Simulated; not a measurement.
# C2H8AlN: one molecule under many settings, part 2 of 2

Gaussian basis; the settings change from run to run. Earlier steps stand in the parts before.

### Step 7. B3LYP5/def2-mTZVPP

in.yaml reads:

```yaml
crystal:
  periodic: [false, false, false]
  atoms:
    - {symbol: C, position_ang: [-1.137196, 1.016965, 0.227211]}
    - {symbol: C, position_ang: [0.127314, 0.452051, -0.360497]}
    - {symbol: N, position_ang: [0.958652, -0.304564, 0.674976]}
    - {symbol: Al, position_ang: [0.430627, -1.402538, -0.909856]}
    - {symbol: H, position_ang: [-1.726885, 1.495804, -0.557626]}
    - {symbol: H, position_ang: [-0.949907, 1.768310, 1.006888]}
    - {symbol: H, position_ang: [-1.767564, 0.232843, 0.658931]}
    - {symbol: H, position_ang: [0.757516, 1.227024, -0.795900]}
    - {symbol: H, position_ang: [1.879934, 0.079452, 0.834576]}
    - {symbol: H, position_ang: [0.481105, -0.403698, 1.561837]}
    - {symbol: H, position_ang: [-0.660978, -2.476985, -0.480568]}
    - {symbol: H, position_ang: [1.684579, -1.740061, -1.826074]}
basis:
  gaussian: {orbitals: def2-mTZVPP}
hamiltonian: {xc: {name: B3LYP5}}
output: {forces: true}
```

Run with:

```
$ dft run in.yaml --threads 2 --pin off --events-out ev --progress --plain --max-ram 4352MiB
```

Output, cut to the lines that bear on the results:

```text
Functional definition: B3LYP5
  name "B3LYP5"
  cite "Stephens, Devlin, Chabalowski & Frisch, J. Phys. Chem. 98, 11623 (1994) doi:10.1021/j100096a001"
  cite "Becke, Phys. Rev. A 38, 3098 (1988) doi:10.1103/PhysRevA.38.3098"
  cite "Lee, Yang & Parr, Phys. Rev. B 37, 785 (1988) doi:10.1103/PhysRevB.37.785"
  cite "Vosko, Wilk & Nusair, Can. J. Phys. 58, 1200 (1980) doi:10.1139/p80-159"
[...]
1147 factors; integrals over basis functions are off by at most 1.1e-3 eV
[...]
mean field -10289.23720832 eV, -378.1224931104 hartree, gradient 1.9e-5 eV, S^2 0.000000; 0 other end points of the search recorded, 0 dependent functions left out
[...]
reference -10289.23748213 eV, -378.1225031725 hartree; 20, 20 occupied and 104, 104 virtual orbitals, 1147 factors
Total energy: -10289.23748213 eV, -378.1225031725 hartree
[...]
Atom 2 at     0.958652    -0.304564     0.674976 Å, force     0.196455    -0.107065     0.273912 eV/Å
Atom 3 at     0.430627    -1.402538    -0.909856 Å, force    -0.020419    -0.289239    -0.215860 eV/Å
Atom 4 at    -1.726885     1.495804    -0.557626 Å, force    -0.023737     0.014425    -0.015493 eV/Å
Atom 5 at    -0.949907     1.768310     1.006888 Å, force    -0.013202     0.016739     0.010537 eV/Å
Atom 6 at    -1.767564     0.232843     0.658931 Å, force    -0.021310     0.005803     0.014087 eV/Å
Atom 7 at     0.757516     1.227024    -0.795900 Å, force     0.003773     0.007660     0.001674 eV/Å
Atom 8 at     1.879934     0.079452     0.834576 Å, force     0.090475     0.028542     0.050110 eV/Å
Atom 9 at     0.481105    -0.403698     1.561837 Å, force    -0.000903    -0.008446     0.105259 eV/Å
Atom 10 at    -0.660978    -2.476985    -0.480568 Å, force     0.057817     0.042033    -0.030071 eV/Å
Atom 11 at     1.684579    -1.740061    -1.826074 Å, force    -0.062222     0.007690     0.041661 eV/Å
Dipole moment:     0.131769     0.449390     0.479653 e Å
```

It took 1.9 s on 2 threads of INTEL XEON PLATINUM 8581C at 2.30GHz, shared host; peak memory 0.25 GiB.

Largest force 0.376 eV/Å, dipole 3.22 D.

### Step 8. r2SCAN/def2-SVP

This run has unrestricted orbitals, finite nuclei, rVV10 dispersion.

Edit in.yaml of step 7 so:

```diff
@@ -16,4 +16,5 @@
 basis:
-  gaussian: {orbitals: def2-mTZVPP}
-hamiltonian: {xc: {name: B3LYP5}}
+  gaussian: {orbitals: def2-SVP, nuclear_model: gaussian}
+magnetization: {spin_polarized: true, initial_magnetization: 0}
+hamiltonian: {xc: {name: r2SCAN}, dispersion: rvv10}
 output: {forces: true}
```

Same command.

Output, cut to the lines that bear on the results:

```text
Functional definition: r2SCAN+rVV10
  name "r2SCAN+rVV10"
  cite "Furness, Kaplan, Ning, Perdew & Sun, J. Phys. Chem. Lett. 11, 8208 (2020) doi:10.1021/acs.jpclett.0c02405"
  cite "Furness, Kaplan, Ning, Perdew & Sun, J. Phys. Chem. Lett. 11, 9248 (2020) doi:10.1021/acs.jpclett.0c03077"
  cite "Vydrov & Van Voorhis, J. Chem. Phys. 133, 244103 (2010) doi:10.1063/1.3521275"
  cite "Sabatini, Gorni & de Gironcoli, Phys. Rev. B 87, 041108(R) (2013) doi:10.1103/PhysRevB.87.041108"
  cite "Ning et al., Phys. Rev. B 106, 075422 (2022) doi:10.1103/PhysRevB.106.075422"
  parent "r2scan"
[...]
1145 factors; their error is unknown
[...]
mean field -10281.64748355 eV, -377.8435758696 hartree, gradient 7.9e-5 eV, S^2 0.000000; 0 other end points of the search recorded, 0 dependent functions left out
[...]
Atom 2 at     0.958652    -0.304564     0.674976 Å, force    -0.067333    -0.122200    -0.260360 eV/Å
Atom 3 at     0.430627    -1.402538    -0.909856 Å, force    -0.023705    -0.201965    -0.168884 eV/Å
Atom 4 at    -1.726885     1.495804    -0.557626 Å, force    -0.176432     0.138336    -0.216786 eV/Å
Atom 5 at    -0.949907     1.768310     1.006888 Å, force     0.037881     0.224977     0.226514 eV/Å
Atom 6 at    -1.767564     0.232843     0.658931 Å, force    -0.195295    -0.209543     0.124440 eV/Å
Atom 7 at     0.757516     1.227024    -0.795900 Å, force     0.228441     0.265210    -0.151123 eV/Å
Atom 8 at     1.879934     0.079452     0.834576 Å, force     0.371572     0.145844     0.115270 eV/Å
Atom 9 at     0.481105    -0.403698     1.561837 Å, force    -0.145377    -0.038497     0.382603 eV/Å
Atom 10 at    -0.660978    -2.476985    -0.480568 Å, force    -0.029837    -0.026849     0.022485 eV/Å
Atom 11 at     1.684579    -1.740061    -1.826074 Å, force     0.040549    -0.004627    -0.016141 eV/Å
Dipole moment:     0.137934     0.488527     0.523574 e Å
```

Run time: 4.2 s. Hardware: 2 threads of INTEL XEON PLATINUM 8581C at 2.30GHz, shared host.

Largest force 0.415 eV/Å, dipole 3.50 D, ⟨S²⟩ 0.000.

### Step 9. MP2/def2-TZVPD

Set apart from the defaults: density fitting with def2-universal-jkfit.

Edit in.yaml of step 8 so:

```diff
@@ -16,5 +16,5 @@
 basis:
-  gaussian: {orbitals: def2-SVP, nuclear_model: gaussian}
-magnetization: {spin_polarized: true, initial_magnetization: 0}
-hamiltonian: {xc: {name: r2SCAN}, dispersion: rvv10}
+  gaussian: {orbitals: def2-TZVPD, fitting: {mean_field: def2-universal-jkfit}}
+hamiltonian: {xc: {name: HF}}
+correlation: {method: mp2}
 output: {forces: true}
```

The command is unchanged.

Output, cut to the lines that bear on the results:

```text
Functional definition: HF
  name "HF"
  cite "Fock, Z. Phys. 61, 126 (1930) doi:10.1007/BF01340294"
  parent pbe
[...]
499 factors; integrals over basis functions are off by at most 7.1e-1 eV
[...]
mean field -10253.33225229 eV, -376.8030103135 hartree, gradient 8.2e-7 eV, S^2 0.000000; 0 other end points of the search recorded, 0 dependent functions left out
8 core orbitals not correlated: weight in the atoms' cores, before any rotation towards them, 1.000 or more for the frozen orbitals, at most 0.000 for the correlated occupied ones
reference -10253.33225229 eV, -376.8030103135 hartree; 12, 12 occupied and 206, 206 virtual orbitals, 499 factors
second order -17.34115610 eV of doubles, -0.00000000 eV of singles
[...]
Total energy: -10270.67340839 eV, -377.4402860460 hartree
Atom 0 at    -1.137196     1.016965     0.227211 Å, force    -0.146922     0.084654     0.126068 eV/Å
[...]
Atom 2 at     0.958652    -0.304564     0.674976 Å, force     0.046493    -0.108356     0.035107 eV/Å
Atom 3 at     0.430627    -1.402538    -0.909856 Å, force     0.024298    -0.232698    -0.105470 eV/Å
Atom 4 at    -1.726885     1.495804    -0.557626 Å, force     0.013931    -0.009670     0.007986 eV/Å
Atom 5 at    -0.949907     1.768310     1.006888 Å, force    -0.003027    -0.037964    -0.025267 eV/Å
Atom 6 at    -1.767564     0.232843     0.658931 Å, force     0.030242     0.011106    -0.005610 eV/Å
Atom 7 at     0.757516     1.227024    -0.795900 Å, force     0.015087     0.008889     0.024291 eV/Å
Atom 8 at     1.879934     0.079452     0.834576 Å, force     0.117937     0.071007     0.043208 eV/Å
Atom 9 at     0.481105    -0.403698     1.561837 Å, force    -0.062752     0.011146     0.139348 eV/Å
Atom 10 at    -0.660978    -2.476985    -0.480568 Å, force     0.041147     0.053329    -0.026715 eV/Å
Atom 11 at     1.684579    -1.740061    -1.826074 Å, force    -0.065062     0.014262     0.034890 eV/Å
Dipole moment:     0.127275     0.449778     0.466014 e Å
```

Run time: 2.6 s. Hardware: 2 threads of INTEL XEON PLATINUM 8581C at 2.30GHz, shared host; peak memory 0.48 GiB.

Largest force 0.282 eV/Å, dipole 3.17 D.

### Step 10. B97/def2-SVPD

This run has atoms shaken by 0.08 Å.

in.yaml reads:

```yaml
crystal:
  periodic: [false, false, false]
  atoms:
    - {symbol: C, position_ang: [-1.228683, 0.968196, 0.175672]}
    - {symbol: C, position_ang: [0.130135, 0.490470, -0.361246]}
    - {symbol: N, position_ang: [0.990934, -0.476167, 0.624451]}
    - {symbol: Al, position_ang: [0.442421, -1.278397, -0.937104]}
    - {symbol: H, position_ang: [-1.866417, 1.530555, -0.646497]}
    - {symbol: H, position_ang: [-0.957599, 1.788228, 1.034063]}
    - {symbol: H, position_ang: [-1.801018, 0.115745, 0.609774]}
    - {symbol: H, position_ang: [0.727823, 1.203124, -0.762967]}
    - {symbol: H, position_ang: [1.870673, 0.102238, 0.838769]}
    - {symbol: H, position_ang: [0.622078, -0.413614, 1.629151]}
    - {symbol: H, position_ang: [-0.810860, -2.569841, -0.628639]}
    - {symbol: H, position_ang: [1.787844, -1.943581, -1.740198]}
basis:
  gaussian: {orbitals: def2-SVPD}
hamiltonian: {xc: {name: B97}}
output: {forces: true}
```

Launched as before.

Output, cut to the lines that bear on the results:

```text
Functional definition: B97
  name "B97"
  cite "Becke, J. Chem. Phys. 107, 8554 (1997) doi:10.1063/1.475007"
[...]
      + integral(e_c_pw_opposite_spin*poly(b97_u_opposite, cos0, cos1, cos2))
1263 factors; their error is unknown
[...]
mean field -10283.06743202 eV, -377.8957580134 hartree, gradient 2.1e-5 eV, S^2 0.000000; 0 other end points of the search recorded, 0 dependent functions left out
[...]
reference -10283.06746890 eV, -377.8957593687 hartree; 20, 20 occupied and 128, 128 virtual orbitals, 1263 factors
Total energy: -10283.06746890 eV, -377.8957593687 hartree
Atom 0 at    -1.228683     0.968196     0.175672 Å, force     0.755078     2.261975     0.864269 eV/Å
Atom 1 at     0.130135     0.490470    -0.361246 Å, force    -2.753550    -2.513174     1.047251 eV/Å
Atom 2 at     0.990934    -0.476167     0.624451 Å, force     1.095992     4.480167     4.234798 eV/Å
Atom 3 at     0.442421    -1.278397    -0.937104 Å, force    -0.614562    -4.637515    -2.230586 eV/Å
Atom 4 at    -1.866417     1.530555    -0.646497 Å, force     1.252945    -1.181692     1.455969 eV/Å
Atom 5 at    -0.957599     1.788228     1.034063 Å, force    -1.147596    -1.647095    -1.556907 eV/Å
Atom 6 at    -1.801018     0.115745     0.609774 Å, force     0.053140     0.563459    -0.190932 eV/Å
Atom 7 at     0.727823     1.203124    -0.762967 Å, force     2.183301     2.693775    -0.932183 eV/Å
Atom 8 at     1.870673     0.102238     0.838769 Å, force    -0.952082    -1.481399    -0.998814 eV/Å
Atom 9 at     0.622078    -0.413614     1.629151 Å, force    -0.123130    -0.734312    -1.751349 eV/Å
Atom 10 at    -0.810860    -2.569841    -0.628639 Å, force     1.098141     1.456881    -0.259273 eV/Å
Atom 11 at     1.787844    -1.943581    -1.740198 Å, force    -0.847677     0.738931     0.317757 eV/Å
Dipole moment:     0.160748     0.778909     0.556248 e Å
```

Run time: 4.6 s. Hardware: 2 threads of INTEL XEON PLATINUM 8581C at 2.30GHz, shared host; peak memory 0.39 GiB.

Largest force 6.262 eV/Å, dipole 4.66 D.

### Step 11. All runs side by side

```csv
level,charge,multiplicity,geometry,functions,energy (eV),time
LC-wPBE/6-31G,0,1,relaxed,56,-10284.740,1.1 s
B97/pcseg-2,0,1,relaxed,236,-10290.829,7 s
B2PLYP/cc-pVDZ,0,1,relaxed,100,-10283.500,3.7 s
B3LYP5/6-31G,0,3,relaxed,56,-10280.723,2.7 s
wPBEh/cc-pVTZ-DK,1,2,relaxed,236,-10290.886,10 s
B3LYP5/def2-mTZVPP,0,1,relaxed,124,-10289.237,1.9 s
r2SCAN/def2-SVP,0,1,relaxed,100,-10281.647,4.2 s
MP2/def2-TZVPD,0,1,relaxed,226,-10270.673,2.6 s
B97/def2-SVPD,0,1,shaken,148,-10283.067,4.6 s
```

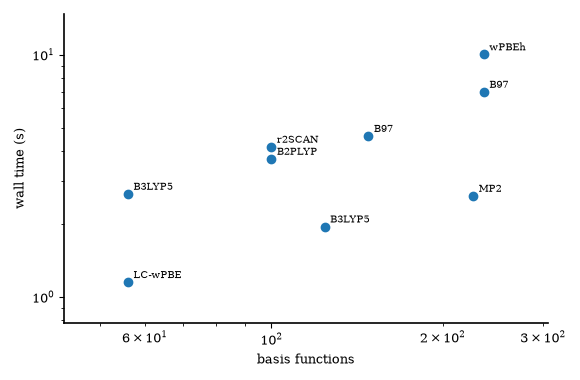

Wall time against the number of basis functions (shared host).

### Step 12. What came out

This closing draws on all 2 parts.

```
                                         quantity                   value
                                             runs                       9
                                         quickest    LC-wPBE/6-31G, 1.1 s
                                          slowest  wPBEh/cc-pVTZ-DK, 10 s
spread of total energies, same state and geometry                 20.2 eV
                  dipole, same state and geometry          3.17 to 3.55 D
```

**Reading.** Run time spans a factor of 9, from LC-wPBE/6-31G to wPBEh/cc-pVTZ-DK. The jobs differ in tasks and options as well as level. The totals spread over 20 eV; they can't be compared across methods or bases. At the PBE0-D4/def2-TZVP geometry and in the same state, runs without warnings or point charges leave forces up to 0.69 eV/Å (B2PLYP/cc-pVDZ), against 6.3 eV/Å where the atoms were moved. At that geometry and state the dipole changes by 12 % between the lowest and highest value.

Hardware for the timed runs behind this: 2 threads of Intel Xeon Platinum 8581C. The machines were shared, and the program was a development build.
